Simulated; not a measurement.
# Run report: NaAl4Ga4N8 (charge +1), geometry relaxation (part 1 of 2)

System: NaAl4Ga4N8 (defect cell, 17 atoms in the cell, total charge +1).
Method: DFT PBE, scalar-relativistic, plane waves, PAW, no spin polarisation.

The structure derives from a Materials Project entry. It belongs to a series of runs on one base structure; here: Na interstitial, charge +1, atoms relaxed. Figures and captions count atoms from 1; the log counts them from 0 in places.

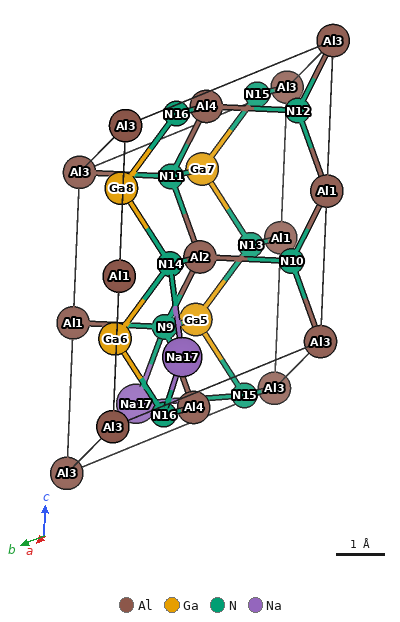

Fig. 1: The input geometry (ball-and-stick view of the cell of the calculation, seen at an oblique angle; atoms are numbered from 1 in the order of the input). An atom can appear more than once, as a periodic image.

**The input**
```yaml
crystal:
  lattice:
    - [1.5861104019, -2.7472238026, 5.1427755772]
    - [1.5861104019, -2.7472238026, -5.1427755772]
    - [3.1722208039, 5.4944476051, 0.0]
  atoms:
    - { symbol: Al, position: [0.9996476939, 0.0003523061, 0.5] }
    - { symbol: Al, position: [0.4996476939, 0.5003523061, 0.5] }
    - { symbol: Al, position: [0.9996476939, 0.0003523061, 0.0] }
    - { symbol: Al, position: [0.4996476939, 0.5003523061, 0.0] }
    - { symbol: Ga, position: [0.9153021888, 0.4180311446, 0.3333333333] }
    - { symbol: Ga, position: [0.4153021888, 0.9180311446, 0.3333333333] }
    - { symbol: Ga, position: [0.9153021888, 0.4180311446, 0.8333333333] }
    - { symbol: Ga, position: [0.4153021888, 0.9180311446, 0.8333333333] }
    - { symbol: "N", position: [0.7224983811, 0.6108349522, 0.3333333333] }
    - { symbol: "N", position: [0.2224983811, 0.1108349522, 0.3333333333] }
    - { symbol: "N", position: [0.7224983811, 0.6108349522, 0.8333333333] }
    - { symbol: "N", position: [0.2224983811, 0.1108349522, 0.8333333333] }
    - { symbol: "N", position: [0.8140850745, 0.1859149255, 0.5] }
    - { symbol: "N", position: [0.3140850745, 0.6859149255, 0.5] }
    - { symbol: "N", position: [0.8140850745, 0.1859149255, 0.0] }
    - { symbol: "N", position: [0.3140850745, 0.6859149255, 0.0] }
    - { symbol: Na, position: [0.9698864829, 0.6811098577, 0.1364221823] }
total_charge: 1
basis:
  ecutwfc: 420
  xc_grid: 2
kpoints:
  mp_grid: { grid: [2, 2, 2], shift: [0.5, 0.5, 0.5] }
hamiltonian:
  xc: pbe
scf:
  occupations: { method: gaussian, width: 0.02 }
output:
  forces: true
  stress: false
  eigenvalues: true
  write_density: true
  write_potential: true
  elf: true
  volumetric_format: npy
relax:
  adjacent_minimum: "off"
  f_tol: 0.02
  max_steps: 60
```

Launch command:
```bash
dft run input.yaml --threads 4 --pin off --max-ram 10240MiB --backend cpu --events-out ev --progress --plain --runs-dir out
```

**The program's output**
```
Engine: dft, x86_64-unknown-linux-gnu
Pseudopotentials: kind: paw
Pseudopotential: Al, paw, valence charge 3, recommended cutoff 420 eV (normal), Al.paw
Pseudopotential: Ga, paw, valence charge 13, recommended cutoff 420 eV (normal), Ga.paw
Pseudopotential: N, paw, valence charge 5, recommended cutoff 420 eV (normal), N.paw
Pseudopotential: Na, paw, valence charge 9, recommended cutoff 420 eV (normal), Na.paw
Functional definition: PBE
  parameter kappa = 0.804
  parameter beta = 0.06672455060314922
  exchange = pbe_x(kappa = kappa, mu = beta*pi^2/3)
  correlation = pbe_c(beta = beta)
Crystal: 17 atoms, lattice volume = 179.273 Å³
Basis set: ecut = 420 eV, 3525 PW (Γ), exchange–correlation on 90×90×90 points (8 copies of the dense FFT grid, shifted against one another)
Bands: 73, of which v1, the nominal top of the filled ones, is band 56 counted from 1 (55 counted from 0)
Symmetry: 1 space group operations
Space group: P1 (ITA 1), of the structure as read, at distance tolerance 5.6e-5 Å
k-points: 4 of 8 (time reversal used)
Non-local potential: Al, projectors of the file, l = 0: 2, l = 1: 2, l = 2: 1
Non-local potential: Ga, projectors of the file, l = 0: 2, l = 1: 2, l = 2: 3, l = 3: 1
Non-local potential: N, projectors of the file, l = 0: 2, l = 1: 2, l = 2: 1
Non-local potential: Na, projectors of the file, l = 0: 3, l = 1: 2, l = 2: 1
PAW form: soft (Blöchl's): semilocal exchange-correlation on the pseudo side does not see the compensation charge
PAW one-centre angular grid: Al, 110 points (default); XC on 64 Gauss nodes
PAW one-centre angular grid: Ga, 590 points (default); XC on 64 Gauss nodes
PAW one-centre angular grid: N, 110 points (default); XC on 64 Gauss nodes
PAW one-centre angular grid: Na, 110 points (default); XC on 64 Gauss nodes
Initial density: superposition of atomic densities (neutral atoms scaled as one to the charged cell's electrons: chi_scale 0, normalization atom), corrected by the library's trained network
Initial wavefunctions: pseudopotential atomic-orbital guess
Functional: x = pbe(κ = 0.804, μ = 0.2195149727645171), c = pbe(β = 0.06672455060314922)
SCF iter   1: F=—  HF=-21860.337182 eV  |F-HF|=—  |Δ(HF+E_count)|=         —  Δρ=2.97e-2  dr2=1.60e0  ethr=1.77e-3  ⟨swp⟩=6.0  Hψ=1158  notcnv=0  defer=15
preconditioner: auto → Resta (q_TF=auto, 2.523 Å⁻¹)  ε∞=3.9  [insulator: Δε(μ)=4.685 eV  Ē_g=17.176 eV  σ=0.020 eV  W_gap=1.00  n_scr=46 (ndim 8)  ℏωp=29.1 eV  f_vac=0.000  D(μ)=0.00/eV (n_scr^D=0)  ε∞_Penn≈3.9]
SCF iter   2: F=—  HF=-21859.798134 eV  |F-HF|=—  |Δ(HF+E_count)|=   5.39e-1  Δρ=9.33e-3  dr2=2.59e-1  ethr=1.43e-3  ⟨swp⟩=2.2  Hψ=543  notcnv=0  defer=42
SCF iter   3: F=—  HF=-21859.682456 eV  |F-HF|=—  |Δ(HF+E_count)|=   1.16e-1  Δρ=4.47e-3  dr2=5.14e-2  ethr=2.31e-4  ⟨swp⟩=2.5  Hψ=485  notcnv=0  defer=42
SCF iter   4: F=—  HF=-21859.666033 eV  |F-HF|=—  |Δ(HF+E_count)|=   1.64e-2  Δρ=1.54e-3  dr2=4.66e-3  ethr=4.59e-5  ⟨swp⟩=3.0  Hψ=499  notcnv=0  defer=42
SCF iter   5: F=—  HF=-21859.667488 eV  |F-HF|=—  |Δ(HF+E_count)|=   1.45e-3  Δρ=9.19e-4  dr2=1.27e-3  ethr=4.16e-6  ⟨swp⟩=2.0  Hψ=525  notcnv=0  defer=42
SCF iter   6: F=—  HF=-21859.667199 eV  |F-HF|=—  |Δ(HF+E_count)|=   2.89e-4  Δρ=2.16e-4  dr2=9.34e-5  ethr=1.13e-6  ⟨swp⟩=2.0  Hψ=457  notcnv=0  defer=42
SCF iter   7: F=—  HF=-21859.667204 eV  |F-HF|=—  |Δ(HF+E_count)|=   5.54e-6  Δρ=7.41e-5  dr2=1.02e-5  ethr=8.34e-8  ⟨swp⟩=2.8  Hψ=449  notcnv=0  defer=42
SCF iter   8: F=-21859.667212 eV  HF=-21859.667213 eV  |F-HF|=9.64e-7  |Δ(HF+E_count)|=   8.54e-6  Δρ=3.51e-5  dr2=2.13e-6  ethr=8.93e-9  ⟨swp⟩=17.2  Hψ=2757  notcnv=0
SCF 1 converged in 8 iterations: F = -21859.667212 eV  dr2 = 2.13e-6
  greatest PAW one-centre occupation: 1.005 electrons in one spin orbital (limit 2), on the Na atom at site 16 (counted from 0), in its partial waves of l = 1
relax step   1: F+E_penalty+E_count = -21859.66721186 eV  Δ(F+E_penalty+E_count) = +0.000e0 eV  max|allowed force component| = 4.924e0 eV/Å  Δτ_max = 0.0000 Å  (8 SCF iters, dr2 threshold 1.00e-5 eV, accepted)
Initial density: handed on by an earlier stage of this run
Initial wavefunctions: those handed on with the density
iter 1 solved again at ethr=3.09e-4 eV; its pass at ethr=3.10e-3 eV (dr2=3.46e-1 eV) is discarded
SCF iter   1: F=—  HF=-21861.212153 eV  |F-HF|=—  |Δ(HF+E_count)|=         —  Δρ=2.21e-2  dr2=3.48e-1  ethr=3.09e-4  ⟨swp⟩=1.0  Hψ=1072  notcnv=0  defer=41
preconditioner: auto → Resta (q_TF=auto, 2.523 Å⁻¹)  ε∞=4.1  [insulator: Δε(μ)=4.550 eV  Ē_g=16.479 eV  σ=0.020 eV  W_gap=1.00  n_scr=46 (ndim 8)  ℏωp=29.1 eV  f_vac=0.000  D(μ)=0.00/eV (n_scr^D=0)  ε∞_Penn≈4.1]
SCF iter   2: F=—  HF=-21861.118528 eV  |F-HF|=—  |Δ(HF+E_count)|=   9.36e-2  Δρ=1.00e-2  dr2=6.32e-2  ethr=3.09e-4  ⟨swp⟩=2.0  Hψ=452  notcnv=0  defer=41
SCF iter   3: F=—  HF=-21861.105141 eV  |F-HF|=—  |Δ(HF+E_count)|=   1.34e-2  Δρ=2.63e-3  dr2=8.44e-3  ethr=5.65e-5  ⟨swp⟩=2.2  Hψ=494  notcnv=0  defer=42
SCF iter   4: F=—  HF=-21861.104949 eV  |F-HF|=—  |Δ(HF+E_count)|=   1.92e-4  Δρ=5.87e-4  dr2=9.86e-4  ethr=7.54e-6  ⟨swp⟩=2.0  Hψ=495  notcnv=0  defer=42
SCF iter   5: F=—  HF=-21861.105041 eV  |F-HF|=—  |Δ(HF+E_count)|=   9.20e-5  Δρ=2.11e-4  dr2=8.68e-5  ethr=8.93e-8  ⟨swp⟩=16.0  Hψ=2870  notcnv=0
SCF iter   6: F=-21861.105011 eV  HF=-21861.105016 eV  |F-HF|=5.43e-6  |Δ(HF+E_count)|=   2.50e-5  Δρ=7.44e-5  dr2=1.10e-5  ethr=7.75e-8  ⟨swp⟩=13.2  Hψ=2971  notcnv=0
SCF 2 converged in 6 iterations: F = -21861.105011 eV  dr2 = 1.10e-5
  greatest PAW one-centre occupation: 1.003 electrons in one spin orbital (limit 2), on the Na atom at site 16 (counted from 0), in its partial waves of l = 1
relax step   2: F+E_penalty+E_count = -21861.10501067 eV  Δ(F+E_penalty+E_count) = -1.438e0 eV  max|allowed force component| = 1.719e0 eV/Å  Δτ_max = 0.1186 Å  (6 SCF iters, dr2 threshold 1.00e-4 eV, accepted)
SCF iter   1: F=—  HF=-21861.506830 eV  |F-HF|=—  |Δ(HF+E_count)|=         —  Δρ=1.42e-2  dr2=1.96e-1  ethr=1.57e-3  ⟨swp⟩=3.8  Hψ=768  notcnv=0  defer=43
preconditioner: auto → Resta (q_TF=auto, 2.523 Å⁻¹)  ε∞=4.1  [insulator: Δε(μ)=4.466 eV  Ē_g=16.431 eV  σ=0.020 eV  W_gap=1.00  n_scr=46 (ndim 8)  ℏωp=29.1 eV  f_vac=0.000  D(μ)=0.00/eV (n_scr^D=0)  ε∞_Penn≈4.1]
SCF iter   2: F=—  HF=-21861.456193 eV  |F-HF|=—  |Δ(HF+E_count)|=   5.06e-2  Δρ=6.47e-3  dr2=3.56e-2  ethr=1.75e-4  ⟨swp⟩=2.8  Hψ=534  notcnv=0  defer=43
SCF iter   3: F=—  HF=-21861.447906 eV  |F-HF|=—  |Δ(HF+E_count)|=   8.29e-3  Δρ=1.87e-3  dr2=4.92e-3  ethr=3.18e-5  ⟨swp⟩=2.0  Hψ=494  notcnv=0  defer=43
SCF iter   4: F=—  HF=-21861.447452 eV  |F-HF|=—  |Δ(HF+E_count)|=   4.54e-4  Δρ=4.18e-4  dr2=3.91e-4  ethr=4.39e-6  ⟨swp⟩=2.0  Hψ=494  notcnv=0  defer=43
SCF iter   5: F=—  HF=-21861.447471 eV  |F-HF|=—  |Δ(HF+E_count)|=   1.85e-5  Δρ=1.02e-4  dr2=1.78e-5  ethr=8.93e-8  ⟨swp⟩=16.0  Hψ=2608  notcnv=0
SCF iter   6: F=-21861.447461 eV  HF=-21861.447464 eV  |F-HF|=3.15e-6  |Δ(HF+E_count)|=   6.47e-6  Δρ=4.83e-5  dr2=3.99e-6  ethr=1.59e-8  ⟨swp⟩=11.0  Hψ=2504  notcnv=0
SCF 3 converged in 6 iterations: F = -21861.447461 eV  dr2 = 3.99e-6
  greatest PAW one-centre occupation: 1.002 electrons in one spin orbital (limit 2), on the Na atom at site 16 (counted from 0), in its partial waves of l = 1
relax step   3: F+E_penalty+E_count = -21861.44746095 eV  Δ(F+E_penalty+E_count) = -3.425e-1 eV  max|allowed force component| = 5.192e-1 eV/Å  Δτ_max = 0.0700 Å  (6 SCF iters, dr2 threshold 1.00e-4 eV, accepted)
SCF iter   1: F=—  HF=-21861.493669 eV  |F-HF|=—  |Δ(HF+E_count)|=         —  Δρ=6.85e-3  dr2=4.23e-2  ethr=4.38e-4  ⟨swp⟩=3.0  Hψ=590  notcnv=0  defer=44
preconditioner: auto → Resta (q_TF=auto, 2.523 Å⁻¹)  ε∞=4.1  [insulator: Δε(μ)=4.456 eV  Ē_g=16.444 eV  σ=0.020 eV  W_gap=1.00  n_scr=46 (ndim 8)  ℏωp=29.1 eV  f_vac=0.000  D(μ)=0.00/eV (n_scr^D=0)  ε∞_Penn≈4.1]
SCF iter   2: F=—  HF=-21861.481602 eV  |F-HF|=—  |Δ(HF+E_count)|=   1.21e-2  Δρ=3.40e-3  dr2=1.06e-2  ethr=3.78e-5  ⟨swp⟩=2.0  Hψ=580  notcnv=0  defer=44
SCF iter   3: F=—  HF=-21861.478466 eV  |F-HF|=—  |Δ(HF+E_count)|=   3.14e-3  Δρ=7.08e-4  dr2=1.21e-3  ethr=9.48e-6  ⟨swp⟩=2.0  Hψ=492  notcnv=0  defer=44
SCF iter   4: F=—  HF=-21861.478211 eV  |F-HF|=—  |Δ(HF+E_count)|=   2.55e-4  Δρ=2.25e-4  dr2=1.02e-4  ethr=1.08e-6  ⟨swp⟩=2.0  Hψ=434  notcnv=0  defer=44
SCF iter   5: F=-21861.478182 eV  HF=-21861.478190 eV  |F-HF|=8.02e-6  |Δ(HF+E_count)|=   2.11e-5  Δρ=6.50e-5  dr2=7.74e-6  ethr=2.20e-8  ⟨swp⟩=15.5  Hψ=2472  notcnv=0
SCF 4 converged in 5 iterations: F = -21861.478182 eV  dr2 = 7.74e-6
relax step   4: F+E_penalty+E_count = -21861.47818190 eV  Δ(F+E_penalty+E_count) = -3.072e-2 eV  max|allowed force component| = 7.355e-2 eV/Å  Δτ_max = 0.0584 Å  (5 SCF iters, dr2 threshold 2.46e-5 eV, accepted)
SCF iter   1: F=—  HF=-21861.479097 eV  |F-HF|=—  |Δ(HF+E_count)|=         —  Δρ=7.42e-4  dr2=5.23e-4  ethr=7.32e-6  ⟨swp⟩=2.0  Hψ=601  notcnv=0  defer=43
preconditioner: auto → Resta (q_TF=auto, 2.523 Å⁻¹)  ε∞=4.1  [insulator: Δε(μ)=4.467 eV  Ē_g=16.432 eV  σ=0.020 eV  W_gap=1.00  n_scr=46 (ndim 8)  ℏωp=29.1 eV  f_vac=0.000  D(μ)=0.00/eV (n_scr^D=0)  ε∞_Penn≈4.1]
SCF iter   2: F=—  HF=-21861.478944 eV  |F-HF|=—  |Δ(HF+E_count)|=   1.54e-4  Δρ=3.63e-4  dr2=1.38e-4  ethr=4.67e-7  ⟨swp⟩=2.0  Hψ=526  notcnv=0  defer=43
SCF iter   3: F=—  HF=-21861.478907 eV  |F-HF|=—  |Δ(HF+E_count)|=   3.71e-5  Δρ=8.40e-5  dr2=1.16e-5  ethr=1.23e-7  ⟨swp⟩=2.0  Hψ=444  notcnv=0  defer=43
SCF iter   4: F=—  HF=-21861.478946 eV  |F-HF|=—  |Δ(HF+E_count)|=   3.92e-5  Δρ=2.68e-5  dr2=1.27e-6  ethr=1.04e-8  ⟨swp⟩=2.0  Hψ=457  notcnv=0  defer=43
SCF iter   5: F=—  HF=-21861.478946 eV  |F-HF|=—  |Δ(HF+E_count)|=   9.86e-8  Δρ=1.15e-5  dr2=2.35e-7  ethr=1.13e-9  ⟨swp⟩=2.0  Hψ=457  notcnv=0  defer=43
SCF iter   6: F=-21861.478946 eV  HF=-21861.478946 eV  |F-HF|=3.46e-9  |Δ(HF+E_count)|=   8.90e-8  Δρ=2.85e-6  dr2=1.55e-8  ethr=8.93e-11  ⟨swp⟩=14.0  Hψ=2012  notcnv=0
SCF 5 converged in 6 iterations: F = -21861.478946 eV  dr2 = 1.55e-8
relax step   5: F+E_penalty+E_count = -21861.47894576 eV  Δ(F+E_penalty+E_count) = -7.639e-4 eV  max|allowed force component| = 1.298e-2 eV/Å  Δτ_max = 0.0052 Å  (6 SCF iters, accepted)
```

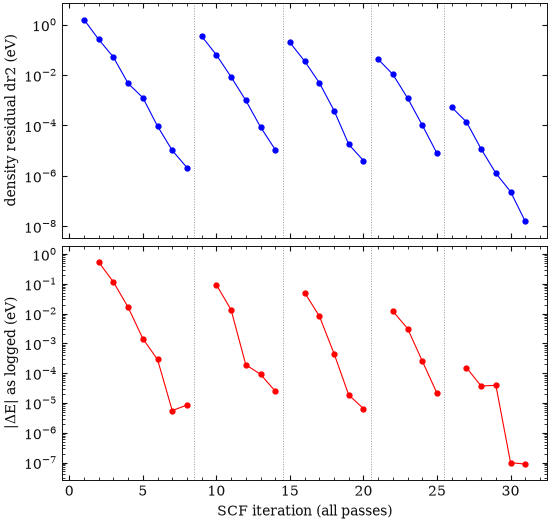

Fig. 2: Convergence of the self-consistent field: density residual dr2 and size of the energy change against the SCF iteration. The dotted lines part the SCF passes of the relaxation: geometry steps, rejected trials and re-solves on a re-selected basis. The 5 passes take 5 to 8 iterations each, 31 in all.

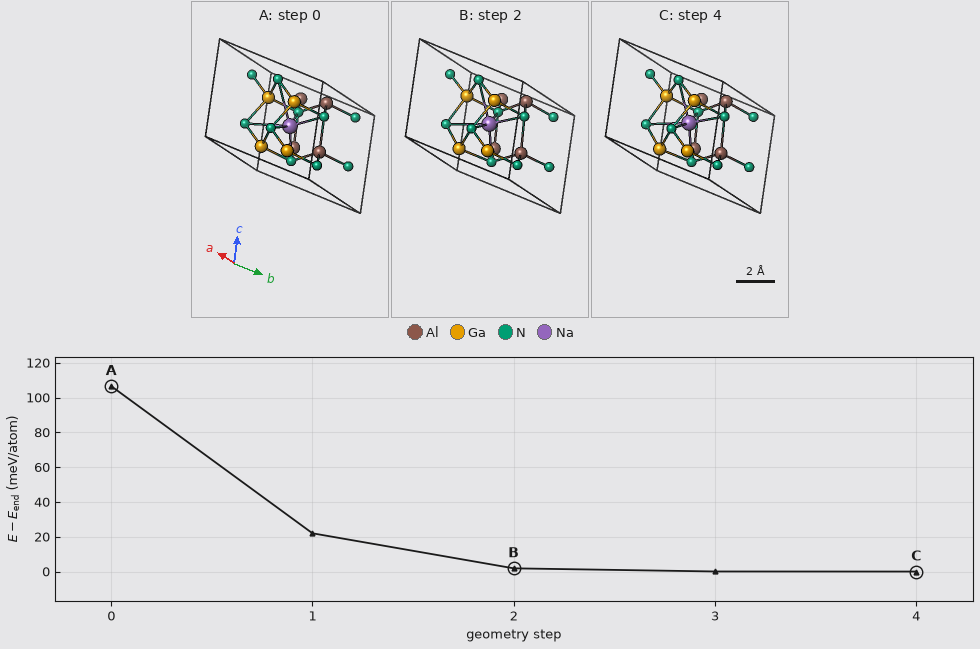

Fig. 3: Frames of the relaxation (ball-and-stick view of the cell of the calculation (origin shifted), seen at an oblique angle) above the curves, on which the letters mark them (the first geometry is step 0 here and step 1 in the log).

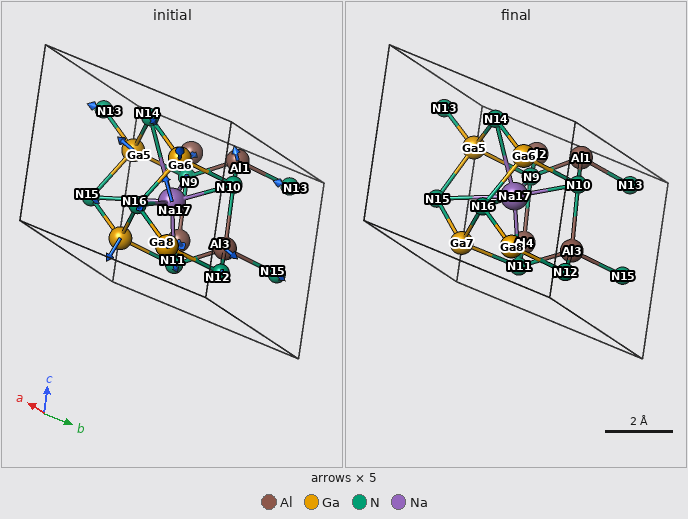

Fig. 4: Before (left) and after (right) the relaxation, at one scale (ball-and-stick view of the cell of the calculation (origin shifted), seen at an oblique angle). The blue arrows give the displacements, magnified 5 times. Na17 moves most: 0.18 Å. By element the largest moves are Na 0.18 Å, Ga 0.17 Å, N 0.12 Å, Al 0.10 Å. The cell doesn't change. Among the contacts that change: N14–Na17 2.653 → 2.421 Å, N11–Na17 1.899 → 2.119 Å, Ga5–N13 1.951 → 1.846 Å, N15–Na17 2.505 → 2.401 Å. Among the angles that change: Ga6–N16–Ga7 108.8° → 119.5°, Ga5–N14–Ga6 108.8° → 119.2°, N9–Na17–N16 158.5° → 167.2°. The energy falls by 107 meV per atom in 4 geometry steps. Largest force component: 4.9 eV/Å at the start, 0.013 eV/Å at the end. (Atoms are counted from 1 in the order of the input.)

```
SCF converged after 6 iterations
Free energy (F): -21861.478946 eV
Harris-Foulkes:  -21861.478946 eV  (|F-HF|=3.46e-9)
Internal energy: -21861.478946 eV  (E = F + TS)
E sigma→0 (E₀):  -21861.478946 eV
Fermi energy:    10.822427 eV
--- Per-component energies (eV) ---
  E_band       = -120.486011
  E_kinetic    = 1739.754678
  E_local      = -11501.467634  (includes V_loc(G=0)·N_el)
  E_nonlocal   = 2233.517798
  E_hartree    = 5148.111377
  E_xc         = -955.745627
  E_vxc        = -1011.247344  (∫ρ·V_xc dr)
  E_paw        = -11122.185930  (= ΣΔE_a)
  E_vpaw       = -1877.267113  (= ΣTr[D̂ρ^β])
  E_aug_tail   = 0.000395  (compensation charges beyond the density's cutoff)
  E_ewald      = -7403.464003
  E_smearing   = -0.000000  (= −TS)
  E_closure    = 0.000000  (closes the sum)
  E_deformation_potential = 18.468308  (in the stress; not in F)
  Σ components = -21861.478946   (vs F -21861.478946, Δ=0.00e0)
```

Cost: a run of the PBE relaxation behind this (17 atoms in its input) needed 10 s on 4 threads of Intel Xeon Platinum 8488C (Sapphire Rapids), with a peak memory of 0.65 GiB. The host was shared with other jobs. The program was a development build.
